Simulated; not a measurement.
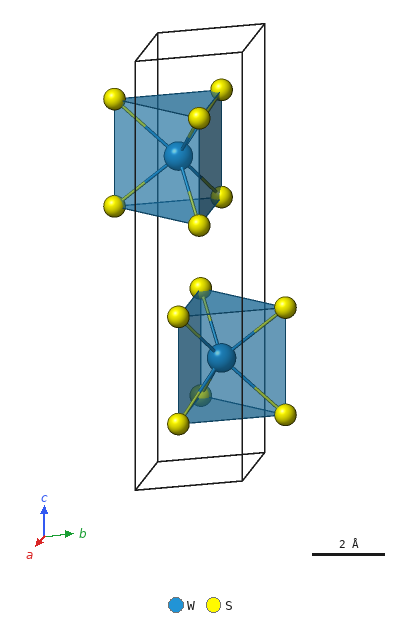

**Figure 1.** The structure as given in the input (polyhedral view of the cell of the calculation, seen slightly off an axis; polyhedra are completed across the faces of the cell).

WS₂: field-gradient calculation

- system: WS₂ (P6₃/mmc, 6 atoms in the cell)
- method: DFT, r2SCAN, plane-wave PAW, default files, scalar-relativistic, spin-polarised

The structure derives from an entry of the Crystallography Open Database. It belongs to a series of runs on one base structure; here: functional r2SCAN. Figures and captions count atoms from 1; the log counts them from 0 in places.

**What the program printed**
```
W: output.efg is read without spin–orbit coupling, which moves field gradients at and beside such atoms by some per cent and up to a factor of two; PAW files take it under magnetization.noncollinear and magnetization.spin_orbit
Engine: dft, aarch64-unknown-linux-gnu
Pseudopotentials: kind: paw
Pseudopotential: W, paw, valence charge 14, recommended cutoff 500 eV (meta_gga), W.paw
Pseudopotential: S, paw, valence charge 6, recommended cutoff 500 eV (meta_gga), S.paw
Functional definition: r2SCAN
  parameter k0 = 0.174
  parameter k1 = 0.065
  parameter a1 = 4.9479
  exchange = r2scan_x(k0 = k0, k1 = k1, a1 = a1)
  correlation = r2scan_c
Crystal: 6 atoms, lattice volume = 109.470 Å³
Basis set: ecut = 500 eV, 2775 PW (Γ), exchange–correlation on 96×96×384 points (64 copies of the dense FFT grid, shifted against one another)
Bands: 34, of which v1, the nominal top of the filled ones, is band 26 counted from 1 (25 counted from 0)
Symmetry: 24 space group operations
Space group: P63/mmc (ITA 194), of the structure as read, at distance tolerance 4.8e-5 Å
Magnetic group: BNS 194.263 (UNI 1493), of the structure as read, at distance tolerance 4.8e-5 Å
k-points: 38 of 432
Non-local potential: W, projectors of the file, l = 0: 3, l = 1: 2, l = 2: 2, l = 3: 1
Non-local potential: S, projectors of the file, l = 0: 2, l = 1: 2, l = 2: 2
PAW form: soft (Blöchl's): semilocal exchange-correlation on the pseudo side does not see the compensation charge
PAW frozen core: W, regenerated for the run's functional (the file was generated under x = pbe(κ = 0.804, μ = 0.2195149727645171), c = pbe(β = 0.06672455060314922))
PAW frozen core: S, regenerated for the run's functional (the file was generated under x = pbe(κ = 0.804, μ = 0.2195149727645171), c = pbe(β = 0.06672455060314922))
PAW one-centre angular grid: W, 590 points (default); XC on 160 Gauss nodes
PAW one-centre angular grid: S, 302 points (default); XC on 160 Gauss nodes
Initial density: superposition of atomic densities (chi_scale 0.1, normalization cell)
Starting moments: Σ|m| = 4 μB on 2 of 6 sites
Initial wavefunctions: pseudopotential atomic-orbital guess
Functional: x = r2scan, c = r2scan; τ floored in thin density (d = 2e-4 eV/Å³)
SCF iter   1: F=—  HF=-24420.776374 eV  |F-HF|=—  |Δ(HF+E_count)|=         —  Δρ=4.08e-2 (↑4.08e-2 ↓3.13e-2)  dr2=2.11e0  dr2_τ=1.67e-1  dr2_m=8.42e-1  M=0.098 μB ∫|m|=1.974 μB  β_m=0.31  ethr=3.10e-3  ⟨swp⟩=7.6  Hψ=12704  notcnv=0
Mixer restart at iter 1: flushing history
preconditioner: auto → Resta (q_TF=auto, 2.410 Å⁻¹)  ε∞=5.9  [insulator: Δε(μ)=0.025 eV  Ē_g=9.624 eV  σ=0.010 eV  W_gap=0.56  n_scr=26 (ndim 8)  ℏωp=21.3 eV  f_vac=0.005  D(μ)=1.21/eV (n_scr^D=4)  ε∞_Penn≈5.9]
spin=Collinear: Resta preconditioning applied to the charge; magnetization (m = ρ↑ − ρ↓) channel mixes plain (no charge-response kernel on spin).
SCF iter   2: F=—  HF=-24421.586855 eV  |F-HF|=—  |Δ(HF+E_count)|=   8.10e-1  Δρ=2.93e-2 (↑2.93e-2 ↓2.35e-2)  dr2=1.06e0  dr2_τ=8.49e-3  dr2_m=4.51e-1  M=0.056 μB ∫|m|=1.766 μB  β_m=0.30  ethr=3.10e-3  ⟨swp⟩=2.2  Hψ=3917  notcnv=0  defer=184  κ⁻¹=1.0e0(r=1)
SCF iter   3: F=—  HF=-24422.732617 eV  |F-HF|=—  |Δ(HF+E_count)|=    1.15e0  Δρ=1.20e-2 (↑1.17e-2 ↓1.20e-2)  dr2=2.25e-1  dr2_τ=2.26e-3  dr2_m=9.29e-2  M=0.000 μB ∫|m|=1.190 μB  β_m=0.30  ethr=2.04e-3  ⟨swp⟩=2.5  Hψ=4541  notcnv=0  defer=184  κ⁻¹=1.1e-1(r=2)
SCF iter   4: F=—  HF=-24423.243596 eV  |F-HF|=—  |Δ(HF+E_count)|=         —  Δρ=1.00e-2 (↑7.85e-3 ↓1.00e-2)  dr2=9.28e-2  dr2_τ=1.73e-3  dr2_m=6.71e-2  M=0.000 μB ∫|m|=0.501 μB  β_m=0.30  ethr=4.32e-4  ⟨swp⟩=2.7  Hψ=4467  notcnv=0  defer=182  κ⁻¹=1.1e-1(r=2)
SCF iter   5: F=—  HF=-24423.258559 eV  |F-HF|=—  |Δ(HF+E_count)|=   1.50e-2  Δρ=7.23e-3 (↑5.71e-3 ↓7.23e-3)  dr2=4.50e-2  dr2_τ=3.69e-4  dr2_m=3.58e-2  M=0.000 μB ∫|m|=0.400 μB  β_m=0.30  ethr=1.78e-4  ⟨swp⟩=1.6  Hψ=3147  notcnv=0  defer=185  κ⁻¹=1.4e-2(r=3)
SCF iter   6: F=—  HF=-24423.278713 eV  |F-HF|=—  |Δ(HF+E_count)|=   2.02e-2  Δρ=1.92e-3 (↑1.92e-3 ↓1.87e-3)  dr2=2.92e-3  dr2_τ=3.88e-5  dr2_m=3.04e-3  M=0.000 μB ∫|m|=0.147 μB  β_m=0.30  ethr=8.66e-5  ⟨swp⟩=2.6  Hψ=5094  notcnv=0  defer=181  κ⁻¹=6.0e-4(r=4)
SCF iter   7: F=—  HF=-24423.282566 eV  |F-HF|=—  |Δ(HF+E_count)|=   3.85e-3  Δρ=1.14e-3 (↑1.14e-3 ↓9.31e-4)  dr2=1.38e-3  dr2_τ=1.57e-5  dr2_m=7.99e-4  M=0.000 μB ∫|m|=0.079 μB  β_m=0.30  ethr=5.61e-6  ⟨swp⟩=2.2  Hψ=4687  notcnv=0  defer=178  κ⁻¹=3.4e-4(r=5)
SCF iter   8: F=—  HF=-24423.285635 eV  |F-HF|=—  |Δ(HF+E_count)|=   3.07e-3  Δρ=2.79e-4 (↑2.79e-4 ↓1.58e-4)  dr2=9.59e-5  dr2_τ=2.00e-6  dr2_m=1.97e-5  M=0.000 μB ∫|m|=0.015 μB  β_m=0.32  ethr=2.65e-6  ⟨swp⟩=2.9  Hψ=5706  notcnv=0  defer=178  κ⁻¹=1.0e-5(r=6)
SCF iter   9: F=—  HF=-24423.285671 eV  |F-HF|=—  |Δ(HF+E_count)|=   3.61e-5  Δρ=1.37e-4 (↑1.29e-4 ↓1.37e-4)  dr2=3.27e-5  dr2_τ=1.53e-6  dr2_m=8.25e-6  M=0.000 μB ∫|m|=0.008 μB  β_m=0.38  ethr=1.84e-7  ⟨swp⟩=2.0  Hψ=3795  notcnv=0  defer=178  κ⁻¹=5.1e-6(r=7)
SCF iter  10: F=—  HF=-24423.285753 eV  |F-HF|=—  |Δ(HF+E_count)|=   8.18e-5  Δρ=6.35e-5 (↑3.56e-5 ↓6.35e-5)  dr2=1.51e-5  dr2_τ=2.53e-7  dr2_m=1.06e-6  M=0.000 μB ∫|m|=0.003 μB  β_m=0.33  ethr=6.28e-8  ⟨swp⟩=2.0  Hψ=4560  notcnv=0  defer=178  κ⁻¹=3.8e-6(r=8)
SCF iter  11: F=—  HF=-24423.285767 eV  |F-HF|=—  |Δ(HF+E_count)|=   1.46e-5  Δρ=3.35e-5 (↑3.35e-5 ↓2.59e-5)  dr2=3.89e-6  dr2_τ=2.08e-8  dr2_m=2.10e-7  M=0.000 μB ∫|m|=0.001 μB  β_m=0.30  ethr=2.90e-8  ⟨swp⟩=2.0  Hψ=4092  notcnv=0  defer=178  κ⁻¹=1.6e-7(r=8)
SCF iter  12: F=—  HF=-24423.285767 eV  |F-HF|=—  |Δ(HF+E_count)|=   9.17e-8  Δρ=2.18e-5 (↑7.44e-6 ↓2.18e-5)  dr2=1.76e-6  dr2_τ=2.04e-8  dr2_m=8.76e-8  M=0.000 μB ∫|m|=0.001 μB  β_m=0.30  ethr=7.47e-9  ⟨swp⟩=2.6  Hψ=5075  notcnv=0  defer=178  κ⁻¹=6.1e-7(r=8)
SCF iter  13: F=—  HF=-24423.285768 eV  |F-HF|=—  |Δ(HF+E_count)|=   6.09e-7  Δρ=5.59e-6 (↑5.59e-6 ↓5.14e-6)  dr2=5.14e-8  dr2_τ=7.05e-10  dr2_m=1.29e-8  M=0.000 μB ∫|m|=0.000 μB  β_m=0.30  ethr=3.38e-9  ⟨swp⟩=2.0  Hψ=3690  notcnv=0  defer=178  κ⁻¹=7.9e-8(r=8)
SCF iter  14: F=—  HF=-24423.285768 eV  |F-HF|=—  |Δ(HF+E_count)|=   1.64e-7  Δρ=1.78e-6 (↑1.78e-6 ↓1.50e-6)  dr2=6.77e-9  dr2_τ=3.24e-10  dr2_m=8.69e-10  M=0.000 μB ∫|m|=0.000 μB  β_m=0.30  ethr=9.88e-11  ⟨swp⟩=2.4  Hψ=4700  notcnv=0  defer=178  κ⁻¹=5.2e-7(r=8)
SCF iter  15: F=—  HF=-24423.285768 eV  |F-HF|=—  |Δ(HF+E_count)|=   3.36e-9  Δρ=8.67e-7 (↑8.67e-7 ↓7.85e-7)  dr2=8.92e-10  dr2_τ=2.48e-11  dr2_m=3.73e-10  M=0.000 μB ∫|m|=0.000 μB  β_m=0.30  ethr=1.30e-11  ⟨swp⟩=2.0  Hψ=3994  notcnv=0  defer=178  κ⁻¹=2.3e-7(r=8)
SCF iter  16: F=—  HF=-24423.285768 eV  |F-HF|=—  |Δ(HF+E_count)|=   7.37e-9  Δρ=5.76e-7 (↑5.76e-7 ↓3.42e-7)  dr2=8.35e-10  dr2_τ=1.31e-11  dr2_m=1.19e-10  M=0.000 μB ∫|m|=0.000 μB  β_m=0.30  ethr=1.72e-12  ⟨swp⟩=6.9  Hψ=9497  notcnv=0  κ⁻¹=1.2e-6(r=8)
SCF iter  17: F=-24423.285768 eV  HF=-24423.285768 eV  |F-HF|=1.46e-11  |Δ(HF+E_count)|=  1.42e-10  Δρ=2.01e-7 (↑2.00e-7 ↓2.01e-7)  dr2=3.24e-11  dr2_τ=6.34e-13  dr2_m=2.91e-11  M=0.000 μB ∫|m|=0.000 μB  ethr=1.61e-12  ⟨swp⟩=2.4  Hψ=4890  notcnv=0
SCF 1 converged in 17 iterations: F = -24423.285768 eV  dr2 = 3.24e-11
  greatest PAW one-centre occupation: 0.999 electrons in one spin orbital (limit 2), on the W atom at site 1 (counted from 0), in its partial waves of l = 0
```

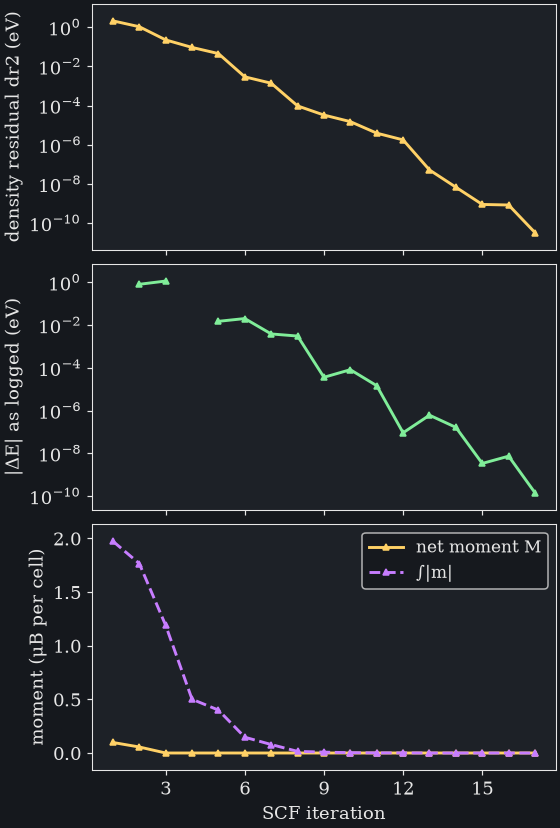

**Figure 2.** Convergence of the self-consistent field: density residual dr2, size of the energy change and magnetic moment against the SCF iteration. The residual falls at every step. The net moment stays at 0.0 μB per cell, and ∫|m| falls to zero.

```
WARN: the starting moments were not kept: the SCF closed with an absolute magnetisation of 1.2e-5 μB, where they sum to 4 μB in size (2 sites). That is at most 0.1 of that sum. Measured as dr2_m measures the in/out step, that magnetisation stands 8.6e-12 eV from none, at or under the dr2_threshold of 1.0e-7 eV: it is no larger than a step whose dr2_m would equal this threshold. The system may hold no moment; this SCF shows only that its start led to no more than that. To try another start: raise the starting moments (crystal.atoms[].spin, magnetization.per_species, magnetization.initial_magnetization, or on a non-collinear deck that types none of these the spinor_matrix: blocks that start its atoms; where the total moment is fixed, keep their sum and leave initial_magnetization as it is; typed ones take the place of any that the run laid by itself, positive ones on a crystal's lanthanoids without a Hubbard term where scf.initial_density.shell_occupations: [] is typed) or, if the notice of its spin-set hold's release reads "site moments contracting" or "site moments show no strong build", lengthen the hold (scf.mixing.spin_hold: { on: { confirm: 4 } }). Each may lead to a state that holds a moment. A second SCF, from the converged charge density, with the starting moments and any scf.initial_density.shell_occupations laid on it anew, would have followed, and was not run: the deck does not ask for one (magnetization.retry_lost_moments is false, the default). To let it run, set magnetization.retry_lost_moments: true and run the deck again, where that key's refused combinations let it; where memory then withholds it, that run's warning says so.
this state was not tested for a lower state beside it, because the mixer in use, unlike msr1, does not test its closes by its own steps (another_mixer; see scf.mixing.algorithm and scf.lower_state_search)
SCF converged after 17 iterations
Magnetization: 0.0000 μB (26.0000 up, 26.0000 down)
Absolute magnetization: 0.0000 μB (∫|ρ↑−ρ↓|, with the PAW one-centre terms)
Spin contamination: 0.0000 ħ² per cell (⟨S²⟩ above its minimum at these occupations)
Per-site moments (μB) at R_I (Å): [(-1.741907780063982e-6, 0.9944763545300482), (-1.7419077800270562e-6, 0.9944763545300482), (1.103013480774063e-6, 0.9944763545300482), (1.103013480832437e-6, 0.9944763545300482), (1.1030134807635634e-6, 0.9944763545300482), (1.1030134808164176e-6, 0.9944763545300482)]
Free energy (F): -24423.285768 eV
Harris-Foulkes:  -24423.285768 eV  (|F-HF|=1.46e-11)
Internal energy: -24423.285768 eV  (E = F + TS)
E sigma→0 (E₀):  -24423.285768 eV
Fermi energy:    11.706990 eV
--- Per-component energies (eV) ---
  E_band       = -437.140167
  E_kinetic    = 1332.888014
  E_local      = -3639.652521  (includes V_loc(G=0)·N_el)
  E_nonlocal   = 115.524856
  E_hartree    = 1448.286512
  E_xc         = -866.595398
  E_vxc        = -899.810991  (∫ρ·V_xc dr)
  E_paw        = -19624.359055  (= ΣΔE_a)
  E_vpaw       = -287.143139  (= ΣTr[D̂ρ^β])
  E_aug_tail   = -0.000096  (compensation charges beyond the density's cutoff)
  E_vtau       = 44.480862  (kinetic-family band-sum trace: ∫τ·v_τ [+ j·A + Jᵃ·Aᵃ] dr)
  E_ewald      = -3187.763116
  E_core_change = -1.614965  (= ΣΔE_core)
  E_smearing   = -0.000000  (= −TS)
  E_closure    = 0.000000  (closes the sum)
  Σ components = -24423.285768   (vs F -24423.285768, Δ=0.00e0)
--- Forces (eV/Å), atoms counted from 1 ---
  atom   1  W      0.00000000     0.00000000    -0.00000000
  atom   2  W      0.00000000    -0.00000000     0.00000000
  atom   3  S     -0.00000000     0.00000000     0.11563799
  atom   4  S      0.00000000    -0.00000000     0.11563799
  atom   5  S     -0.00000000     0.00000000    -0.11563799
  atom   6  S     -0.00000000    -0.00000000    -0.11563799
  max |Σ_I F_I| component: 1.62e-17 eV/Å
--- Stress (GPa, compression-positive) ---
        0.113420       0.000000      -0.000000
        0.000000       0.113420      -0.000000
       -0.000000      -0.000000       0.470305
  P = ⅓ Tr σ = 0.2324 GPa (2.324 kbar)
--- PAW observables at the nuclei: V_zz in 10²¹ V/m², potentials from the cell's mean, atoms counted from 1 ---
  atom   1  W  V_zz =   -17.772757   η = 0.0000   by run symmetry: allowed
            electrostatic potential = -14805.414024 V   contact ρ = 8817941.500651 e/Å³   contact ρ_s (e/Å³): all electrons +0.000107, valence +0.000111
  atom   2  W  V_zz =   -17.772757   η = 0.0000   by run symmetry: allowed
            electrostatic potential = -14805.414024 V   contact ρ = 8817941.500651 e/Å³   contact ρ_s (e/Å³): all electrons +0.000107, valence +0.000111
  atom   3  S  V_zz =    -4.766070   η = 0.0000   by run symmetry: allowed   C_q = +7.9979 MHz
            electrostatic potential = -1637.651590 V   contact ρ = 19740.790447 e/Å³   contact ρ_s (e/Å³): all electrons +0.000017, valence +0.000017
  atom   4  S  V_zz =    -4.766070   η = 0.0000   by run symmetry: allowed   C_q = +7.9979 MHz
            electrostatic potential = -1637.651590 V   contact ρ = 19740.790447 e/Å³   contact ρ_s (e/Å³): all electrons +0.000017, valence +0.000017
  atom   5  S  V_zz =    -4.766070   η = 0.0000   by run symmetry: allowed   C_q = +7.9979 MHz
            electrostatic potential = -1637.651590 V   contact ρ = 19740.790447 e/Å³   contact ρ_s (e/Å³): all electrons +0.000017, valence +0.000017
  atom   6  S  V_zz =    -4.766070   η = 0.0000   by run symmetry: allowed   C_q = +7.9979 MHz
            electrostatic potential = -1637.651590 V   contact ρ = 19740.790447 e/Å³   contact ρ_s (e/Å³): all electrons +0.000017, valence +0.000017
--- Band table (eV; the first three rows and the last of 76) ---
  k-point 0 ↑: bands = ["-65.4172", "-65.4172", "-29.0523", "-29.0522", "-28.8944", "-28.8944", "-28.8944", "-28.8944", "-5.1333", "-4.9440", "-3.4904", "-3.1268", "3.3535", "4.3048", "7.2955", "7.4131", "7.4131", "7.4258", "7.4258", "8.6795", "8.6795", "8.7241", "8.7241", "9.4354", "10.0121", "11.1391", "13.5357", "13.5357", "13.5444", "13.5444", "13.6058", "13.6058", "13.7629", "13.7629"]
  k-point 1 ↑: bands = ["-65.4172", "-65.4172", "-29.0523", "-29.0522", "-28.8943", "-28.8943", "-28.8943", "-28.8943", "-5.0917", "-4.9980", "-3.3947", "-3.2139", "3.5524", "4.0154", "7.4162", "7.4162", "7.4225", "7.4225", "7.7454", "8.6820", "8.6906", "8.6906", "8.7130", "8.7130", "10.5542", "10.9968", "13.5326", "13.5326", "13.5332", "13.5332", "13.6538", "13.6538", "13.7286", "13.7286"]
  k-point 2 ↑: bands = ["-65.4159", "-65.4159", "-29.0477", "-29.0477", "-28.9190", "-28.9190", "-28.9000", "-28.9000", "-5.0139", "-4.8248", "-3.4421", "-3.0894", "3.4957", "4.4459", "7.0881", "7.1073", "7.1280", "7.5256", "7.5434", "8.2219", "8.4924", "8.5413", "8.7582", "9.6138", "10.0115", "10.9152", "13.4192", "13.4509", "13.4893", "13.5081", "13.5481", "13.6656", "13.7387", "13.7824"]
  k-point 37 ↓: bands = ["-65.3958", "-65.3958", "-29.1620", "-29.1620", "-29.1264", "-29.1264", "-28.9755", "-28.9755", "-2.5104", "-2.5104", "-2.3870", "-2.3870", "4.4082", "4.4763", "4.8371", "4.8371", "5.7200", "5.8240", "6.2562", "6.2562", "7.1025", "7.1025", "7.9622", "7.9622", "10.3941", "10.4771", "12.3871", "12.3871", "13.6982", "14.2317", "14.7053", "14.7053", "16.2302", "16.2302"]
--- Löwdin populations: 6 sites ---
  site symbol       q [e]    m [muB]
     0      W     13.5005    -0.0000
     1      W     13.5005    -0.0000
     2      S      6.1311     0.0000
     3      S      6.1311     0.0000
     4      S      6.1311     0.0000
     5      S      6.1311     0.0000
  spilling = 0.009126 (of n_electrons = 52.000000)
```

**File populations.tsv**
```
# site	symbol	l	j	q_up	q_dn
# orbitals = lowdin
# n_electrons = 52.000000
# spilling = 0.009126
0	W	0_5S	-	0.989034	0.989034
0	W	0_6S	-	0.297502	0.297502
0	W	1_5P	-	2.997836	2.997836
0	W	2_5D	-	2.465866	2.465868
1	W	0_5S	-	0.989034	0.989034
1	W	0_6S	-	0.297502	0.297502
1	W	1_5P	-	2.997836	2.997836
1	W	2_5D	-	2.465866	2.465868
2	S	0_3S	-	0.888692	0.888692
2	S	1_3P	-	2.176872	2.176871
3	S	0_3S	-	0.888692	0.888692
3	S	1_3P	-	2.176872	2.176871
4	S	0_3S	-	0.888692	0.888692
4	S	1_3P	-	2.176872	2.176871
5	S	0_3S	-	0.888692	0.888692
5	S	1_3P	-	2.176872	2.176871
```

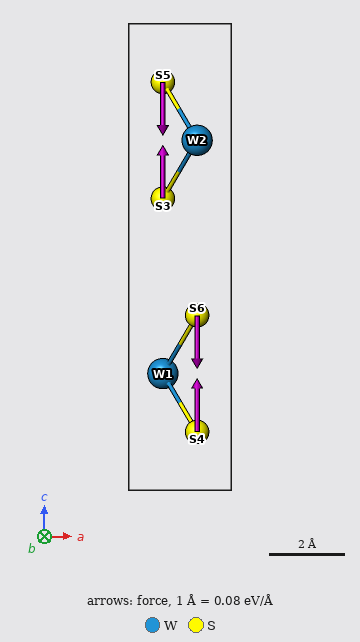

**Figure 3.** Forces on the atoms as pink arrows (ball-and-stick view of the cell of the calculation, along the b axis; atoms are numbered from 1 in the order of the input). The largest act on all 4 S atoms (0.12 eV/Å). The geometry is not a stationary point of this energy.

The run was set up as follows.

**Input**
```yaml
crystal:
  lattice:
    - [3.18, 0.0, 0.0]
    - [-1.59, 2.753960784, 0.0]
    - [0.0, 0.0, 12.5]
  atoms:
    - { symbol: W, position: [0.3333333333, 0.6666666667, 0.25], spin: 2.0 }
    - { symbol: W, position: [0.6666666667, 0.3333333333, 0.75], spin: 2.0 }
    - { symbol: S, position: [0.3333333333, 0.6666666667, 0.625] }
    - { symbol: S, position: [0.6666666667, 0.3333333333, 0.125] }
    - { symbol: S, position: [0.3333333333, 0.6666666667, 0.875] }
    - { symbol: S, position: [0.6666666667, 0.3333333333, 0.375] }
magnetization:
  spin_polarized: true
kpoints:
  mp_grid: { grid: [12, 12, 3] }
scf:
  occupations: { method: fermi_dirac, width: 0.01 }
hamiltonian:
  xc: r2scan
  pseudopotentials: { kind: paw }
output:
  forces: true
  stress: true
  populations: true
  efg: { quadrupole_moments_barn: { S: -0.0694 }, contact_densities: true }
```

Command:
```bash
dft run input.yaml --threads 1 --pin off --max-ram 3072MiB --backend cpu --events-out ev --progress --plain --runs-dir out
```

**Results in brief**

```csv
quantity,value
outcome,converged
space group (tolerance 0.01 Å),P6₃/mmc (194)
electrons treated,52
free energy,−24423.2858 eV
Fermi energy,11.707 eV
gap on the k-point mesh,1.15 eV
net moment of the cell,0.00 μB
integrated absolute moment,0.00 μB
pressure,0.23 GPa
field gradient V_zz (10²¹ V/m²),"W −17.77, W −17.77, S −4.77, S −4.77, S −4.77, S −4.77"
largest force (length of the vector),0.116 eV/Å
hardware,"1 thread of Arm Neoverse N1, 54 GiB of memory available, shared host"
wall time,2.4 min
peak memory,0.78 GiB
```

**Remarks**

Warnings of the run: the field gradients leave out spin–orbit coupling; some starting moments were not kept; the state was not tested for a lower one. Spin–orbit coupling is left out, which matters for W.
